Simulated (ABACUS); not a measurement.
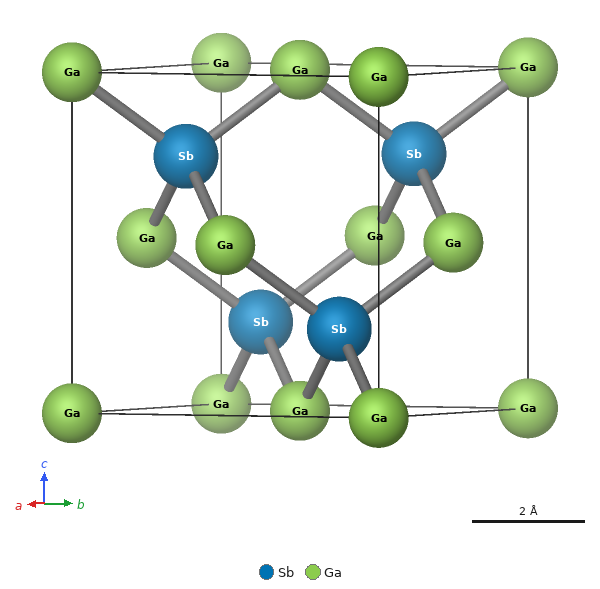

The input geometry (ball-and-stick view of the cell 4 times as large as that of the calculation, set on its symmetry axes, seen at an oblique angle).

## Geometry relaxation of GaSb (part 1 of 2)

- system: GaSb (F-43m, 2 atoms in the cell)
- method: Kohn-Sham DFT of a periodic cell, TM, SG15 ONCV 1.2 PBE, no spin polarisation (ABACUS 3.10.1)

The structure derives from an entry of the Crystallography Open Database.

Input file
```python
"""Relaxation by an ASE optimiser with ABACUS as a small file-based calculator."""
import re
import subprocess
import numpy as np
from ase.calculators.calculator import Calculator, all_changes
from ase.filters import FrechetCellFilter
from ase.io import read
from ase.optimize import BFGS
from ase.stress import full_3x3_to_voigt_6_stress
from ase.units import Bohr, GPa

atoms = read("GaSb.cif")
atoms = atoms[(-atoms.numbers).argsort(kind="stable")]  # ABACUS lists atoms element by element
pseudo = {'Sb': 'Sb_ONCV_PBE-1.2.upf', 'Ga': 'Ga_ONCV_PBE-1.2.upf'}
orbital = {}
magmoms = None
kmesh = [5, 5, 5]
params = {
    'suffix': 'GaSb',
    'calculation': 'scf',
    'basis_type': 'pw',
    'pseudo_dir': './',
    'symmetry': 1,
    'dft_functional': 'MGGA_X_TM+MGGA_C_TM',
    'ecutwfc': 94,
    'pseudo_rcut': 10,
    'nspin': 1,
    'nbands': 18,
    'ks_solver': 'dav',
    'smearing_method': 'fd',
    'smearing_sigma': 0.00367493,
    'scf_thr': 1e-08,
    'scf_nmax': 100,
    'mixing_type': 'broyden',
    'mixing_beta': 0.7,
    'cal_force': 1,
    'cal_stress': 1,
    'mixing_tau': 1,
    'kpar': 4,
}


def write_input(atoms):
    symbols = atoms.get_chemical_symbols()
    elements = list(dict.fromkeys(symbols))
    lines = ["ATOMIC_SPECIES"] + [f"{e} {atoms.get_masses()[symbols.index(e)]:.4f} {pseudo[e]}" for e in elements]
    if orbital:
        lines += ["", "NUMERICAL_ORBITAL"] + [orbital[e] for e in elements]
    lines += ["", "LATTICE_CONSTANT", f"{1 / Bohr:.10f}", "", "LATTICE_VECTORS"]
    lines += [" ".join(f"{x:.10f}" for x in v) for v in atoms.cell]
    lines += ["", "ATOMIC_POSITIONS", "Direct"]
    for e in elements:
        lines += ["", e, "0.0", str(symbols.count(e))]
        for i, p in enumerate(atoms.get_scaled_positions(wrap=False)):
            if symbols[i] == e:
                mag = "" if magmoms is None else " mag " + " ".join(str(x) for x in (magmoms[i] if isinstance(magmoms[i], list) else [magmoms[i]]))
                lines.append(" ".join(f"{x:.10f}" for x in p) + " 1 1 1" + mag)
    open("STRU", "w").write("\n".join(lines) + "\n")
    open("KPT", "w").write("K_POINTS\n0\nGamma\n%d %d %d 0 0 0\n" % tuple(kmesh))
    open("INPUT", "w").write("INPUT_PARAMETERS\n" + "".join(f"{k:<20s}{v}\n" for k, v in params.items()))


class Abacus(Calculator):
    implemented_properties = ["energy", "free_energy", "forces", "stress"]

    def calculate(self, atoms=None, properties=("energy",), system_changes=all_changes):
        super().calculate(atoms, properties, system_changes)
        write_input(self.atoms)
        subprocess.run(['mpirun', '-np', '4', 'abacus'], check=True)
        log = open("OUT.GaSb/running_scf.log").read()
        if "charge density convergence is achieved" not in log:
            raise RuntimeError("SCF not converged")
        rows = lambda title, n: np.array([l.split()[-3:] for l in log.split(title)[-1].split("\n")[2:2 + n]], float)
        energy = float(re.findall(r"FINAL_ETOT_IS (\S+)", log)[-1])
        stress = -rows("TOTAL-STRESS", 3) / 10 * GPa  # ABACUS prints kbar, compression positive
        self.results = dict(energy=energy, free_energy=energy, forces=rows("TOTAL-FORCE", len(self.atoms)), stress=full_3x3_to_voigt_6_stress(stress))


atoms.calc = Abacus()
opt = BFGS(FrechetCellFilter(atoms), logfile="opt.log", trajectory="relax.traj")
print("optimiser converged:", opt.run(fmax=0.02, steps=60))
```

File GaSb.cif
```
data_GaSb
_cell_length_a 4.32607929
_cell_length_b 4.32607929
_cell_length_c 4.32607929
_cell_angle_alpha 60.00000000
_cell_angle_beta 60.00000000
_cell_angle_gamma 60.00000000
_space_group_name_H-M_alt 'P1'
_space_group_name_Hall 'P 1'
_space_group_IT_number 1
loop_
_space_group_symop_operation_xyz
'x,y,z'
loop_
_atom_site_label
_atom_site_type_symbol
_atom_site_symmetry_multiplicity
_atom_site_Wyckoff_symbol
_atom_site_fract_x
_atom_site_fract_y
_atom_site_fract_z
_atom_site_occupancy
Sb1 Sb 1 a 0.7500000000 0.7500000000 0.7500000000 1
Ga1 Ga 1 a 0.0000000000 0.0000000000 0.0000000000 1
```

File INPUT
```
INPUT_PARAMETERS
suffix              GaSb
calculation         scf
basis_type          pw
pseudo_dir          ./
symmetry            1
dft_functional      MGGA_X_TM+MGGA_C_TM
ecutwfc             94
pseudo_rcut         10
nspin               1
nbands              18
ks_solver           dav
smearing_method     fd
smearing_sigma      0.00367493
scf_thr             1e-08
scf_nmax            100
mixing_type         broyden
mixing_beta         0.7
cal_force           1
cal_stress          1
mixing_tau          1
kpar                4
```

File STRU
```
ATOMIC_SPECIES
Sb 121.7600 Sb_ONCV_PBE-1.2.upf
Ga 69.7230 Ga_ONCV_PBE-1.2.upf

LATTICE_CONSTANT
1.8897261258

LATTICE_VECTORS
4.2840016632 0.0000000000 -0.0000000000
2.1420008316 3.7100542702 0.0000000000
2.1420008316 1.2366847567 3.4978727107

ATOMIC_POSITIONS
Direct

Sb
0.0
1
0.7500000000 0.7500000000 0.7500000000 1 1 1

Ga
0.0
1
-0.0000000000 0.0000000000 -0.0000000000 1 1 1
```

File KPT
```
K_POINTS
0
Gamma
5 5 5 0 0 0
```

Hardware: 4 threads of Intel Xeon @ 2.50GHz (Skylake/Cascade Lake), 16 GiB of memory available, shared host.

Launched with:
```bash
OMP_NUM_THREADS=1 python run_abacus.py > log
```

The program's output
```
ABACUS v3.10.1

               Atomic-orbital Based Ab-initio Computation at UStc

 ------------------------------------------------------------------------------------

 READING GENERAL INFORMATION
                           global_out_dir = OUT.GaSb/
                           global_in_card = INPUT
                               pseudo_dir = ./
                              orbital_dir =
                                    DSIZE = 4
                                    GSIZE = 1

 READING UNITCELL INFORMATION
                                    ntype = 2
                  lattice constant (Bohr) = 1.88973
              lattice constant (Angstrom) = 1

 READING ATOM TYPE 1
                               atom label = Sb
                      L=0, number of zeta = 1
                      L=1, number of zeta = 1
                      L=2, number of zeta = 1
             number of atom for this type = 1

 READING ATOM TYPE 2
                               atom label = Ga
                      L=0, number of zeta = 1
                      L=1, number of zeta = 1
                      L=2, number of zeta = 1
             number of atom for this type = 1

                        TOTAL ATOM NUMBER = 2
DIRECT COORDINATES
    atom                   x                   y                   z     mag                  vx                  vy                  vz
taud_Sb1            0.7500000000        0.7500000000        0.7500000000  0.0000        0.0000000000        0.0000000000        0.0000000000
taud_Ga1            0.0000000000        0.0000000000        0.0000000000  0.0000        0.0000000000        0.0000000000        0.0000000000

                          Volume (Bohr^3) = 375.172
                             Volume (A^3) = 55.5947

 Lattice vectors: (Cartesian coordinate: in unit of a_0)
               +4.284                  +0                  -0
               +2.142            +3.71005                  +0
               +2.142            +1.23668            +3.49787
 Reciprocal vectors: (Cartesian coordinate: in unit of 2 pi/a_0)
            +0.233427           -0.134769           -0.095296
                   -0           +0.269538           -0.095296
                   +0                  -0           +0.285888
 The esolver type has been set to : ksdft_pw

                PAO radial cut off (Bohr) = 10

 Read in pseudopotential file is Sb_ONCV_PBE-1.2.upf
                     pseudopotential type = NC
          exchange-correlation functional = PBE
                 nonlocal core correction = 0
                        valence electrons = 15
                                     lmax = 2
                           number of zeta = 0
                     number of projectors = 6
                           L of projector = 0
                           L of projector = 0
                           L of projector = 1
                           L of projector = 1
                           L of projector = 2
                           L of projector = 2
 XC functional updated to : MGGA_X_TM+MGGA_C_TM
          exchange-correlation functional = MGGA_X_TM+MGGA_C_TM
                PAO radial cut off (Bohr) = 10

 Read in pseudopotential file is Ga_ONCV_PBE-1.2.upf
                     pseudopotential type = NC
          exchange-correlation functional = PBE
                 nonlocal core correction = 0
                        valence electrons = 13
                                     lmax = 2
                           number of zeta = 0
                     number of projectors = 6
                           L of projector = 0
                           L of projector = 0
                           L of projector = 1
                           L of projector = 1
                           L of projector = 2
                           L of projector = 2
 XC functional updated to : MGGA_X_TM+MGGA_C_TM
          exchange-correlation functional = MGGA_X_TM+MGGA_C_TM
     initial pseudo atomic orbital number = 0

 SETUP THE ELECTRONS NUMBER
            electron number of element Sb = 15
      total electron number of element Sb = 15
            electron number of element Ga = 13
      total electron number of element Ga = 13
            AUTOSET number of electrons:  = 28
                           occupied bands = 14
                                   NBANDS = 18
                                   NLOCAL = 18

%%%%%%%%%%%%%%%%%%%%%%%%%%%%%%%%%%%%%%%%%%%%%%%%%%%%%%%%%%%%%%%%%%%%%%%%%%%%%%%%%%%%%%%%%%%%%%%%%%%%%%%%%%
 Warning: the number of valence electrons in pseudopotential > 5 for Sb: [Kr] 4d10 5s2 5p3
 Warning: the number of valence electrons in pseudopotential > 3 for Ga: [Ar] 3d10 4s2 4p1
 Pseudopotentials with additional electrons can yield (more) accurate outcomes, but may be less efficient.
 If you're confident that your chosen pseudopotential is appropriate, you can safely ignore this warning.
%%%%%%%%%%%%%%%%%%%%%%%%%%%%%%%%%%%%%%%%%%%%%%%%%%%%%%%%%%%%%%%%%%%%%%%%%%%%%%%%%%%%%%%%%%%%%%%%%%%%%%%%%%

 SETUP THE PLANE WAVE BASIS
 energy cutoff for charge/potential (unit:Ry) = 376
            fft grid for charge/potential = [ 50, 50, 50 ]
                        fft grid division = [ 1, 1, 1 ]
        big fft grid for charge/potential = [ 50, 50, 50 ]
                                     nbxx = 125000
                                     nrxx = 125000

 SETUP PLANE WAVES FOR CHARGE/POTENTIAL
                    number of plane waves = 45911
                         number of sticks = 1687

 PARALLEL PW FOR CHARGE/POTENTIAL
     PROC   COLUMNS(POT)             PW
        1           1687          45911
 --------------- sum -------------------
        1           1687          45911
                            number of |g| = 419
                                  max |g| = 34.0005
                                  min |g| = 0

----------- Double Check Mixing Parameters Begin ------------
mixing_type: broyden
mixing_beta: 0.7
mixing_gg0: 1
mixing_gg0_min: 0.1
mixing_ndim: 8
----------- Double Check Mixing Parameters End ------------

 LATTICE VECTORS: (CARTESIAN COORDINATE: IN UNIT OF A0)
               +4.284                  +0                  -0
               +2.142            +3.71005                  +0
               +2.142            +1.23668            +3.49787
                       right hand lattice = 1
                                   NORM_A = 4.284
                                   NORM_B = 4.284
                                   NORM_C = 4.284
                           ALPHA (DEGREE) = 60
                           BETA  (DEGREE) = 60
                           GAMMA (DEGREE) = 60

 The lattice vectors have been changed (STRU_SIMPLE.cif)

(for optimal symmetric configuration:)
                             BRAVAIS TYPE = 3
                     BRAVAIS LATTICE NAME = 03. Cubic F (face-centered)
                                    ibrav = 3
                                    IBRAV = 3
                                  BRAVAIS = FACE CENTERED CUBIC
                       LATTICE CONSTANT A = 6.05849
Original cell was already a primitive cell.
                        ROTATION MATRICES = 48
              PURE POINT GROUP OPERATIONS = 24
                   SPACE GROUP OPERATIONS = 24
                                       C2 = 3
                                       C3 = 8
                                       C4 = 0
                                       C6 = 0
                                       S1 = 6
                                       S3 = 0
                                       S4 = 6
                                       S6 = 0
                              POINT GROUP = T_d
                                       C2 = 3
                                       C3 = 8
                                       C4 = 0
                                       C6 = 0
                                       S1 = 6
                                       S3 = 0
                                       S4 = 6
                                       S6 = 0
               POINT GROUP IN SPACE GROUP = T_d

 SETUP K-POINTS
                                    nspin = 1
                   Input type of k points = Monkhorst-Pack(Gamma)
                                   nkstot = 125
                       right hand lattice = 1
(for reciprocal lattice: )
                             BRAVAIS TYPE = 2
                     BRAVAIS LATTICE NAME = 02. Cubic I (body-centered)
                                    ibrav = 2
                       right hand lattice = 1
(for k-lattice: )
                             BRAVAIS TYPE = 2
                     BRAVAIS LATTICE NAME = 02. Cubic I (body-centered)
                                    ibrav = 2
                       right hand lattice = 1
                        ROTATION MATRICES = 48
                               nkstot_ibz = 10
K-POINTS REDUCTION ACCORDING TO SYMMETRY
     IBZ    DIRECT_X    DIRECT_Y    DIRECT_Z  WEIGHT  ibz2bz
       1  0.00000000  0.00000000  0.00000000  0.0080       0
       2  0.20000000  0.20000000  0.20000000  0.0640       1
       3  0.40000000  0.40000000  0.40000000  0.0640       2
       4  0.20000000  0.20000000  0.00000000  0.0480       6
       5  0.40000000  0.40000000  0.20000000  0.1920       7
       6 -0.40000000  0.40000000  0.40000000  0.1920       8
       7  0.40000000  0.20000000  0.20000000  0.0960       9
       8  0.40000000  0.40000000  0.00000000  0.0480      12
       9 -0.20000000  0.40000000  0.40000000  0.0960      13
      10 -0.40000000  0.40000000  0.20000000  0.1920      38

                               nkstot now = 10
[... K-POINTS DIRECT COORDINATES: 10 rows ...]

           k-point number in this process = 3
       minimum distributed K point number = 2
[... stars of the k points ...]

[... K-POINTS CARTESIAN COORDINATES: 3 rows ...]

[... K-POINTS DIRECT COORDINATES: 3 rows ...]

 SETUP PLANE WAVES FOR WAVE FUNCTIONS
     energy cutoff for wavefunc (unit:Ry) = 94
              fft grid for wave functions = [ 50, 50, 50 ]
                    number of plane waves = 6423
                         number of sticks = 451

 PARALLEL PW FOR WAVE FUNCTIONS
     PROC   COLUMNS(POT)             PW
        1            451           6423
 --------------- sum -------------------
        1            451           6423

 SETUP NONLOCAL PSEUDOPOTENTIALS IN PLANE WAVE BASIS
 Sb non-local projectors:
 projector 1 L=0
 projector 2 L=0
 projector 3 L=1
 projector 4 L=1
 projector 5 L=2
 projector 6 L=2
 Ga non-local projectors:
 projector 1 L=0
 projector 2 L=0
 projector 3 L=1
 projector 4 L=1
 projector 5 L=2
 projector 6 L=2
      TOTAL NUMBER OF NONLOCAL PROJECTORS = 36

 Init Non-Local PseudoPotential table :
 Init Non-Local-Pseudopotential done.

                                     npwx = 5817

 -------------------------------------------
 SELF-CONSISTENT
 -------------------------------------------
                                 init_chg = atomic
```
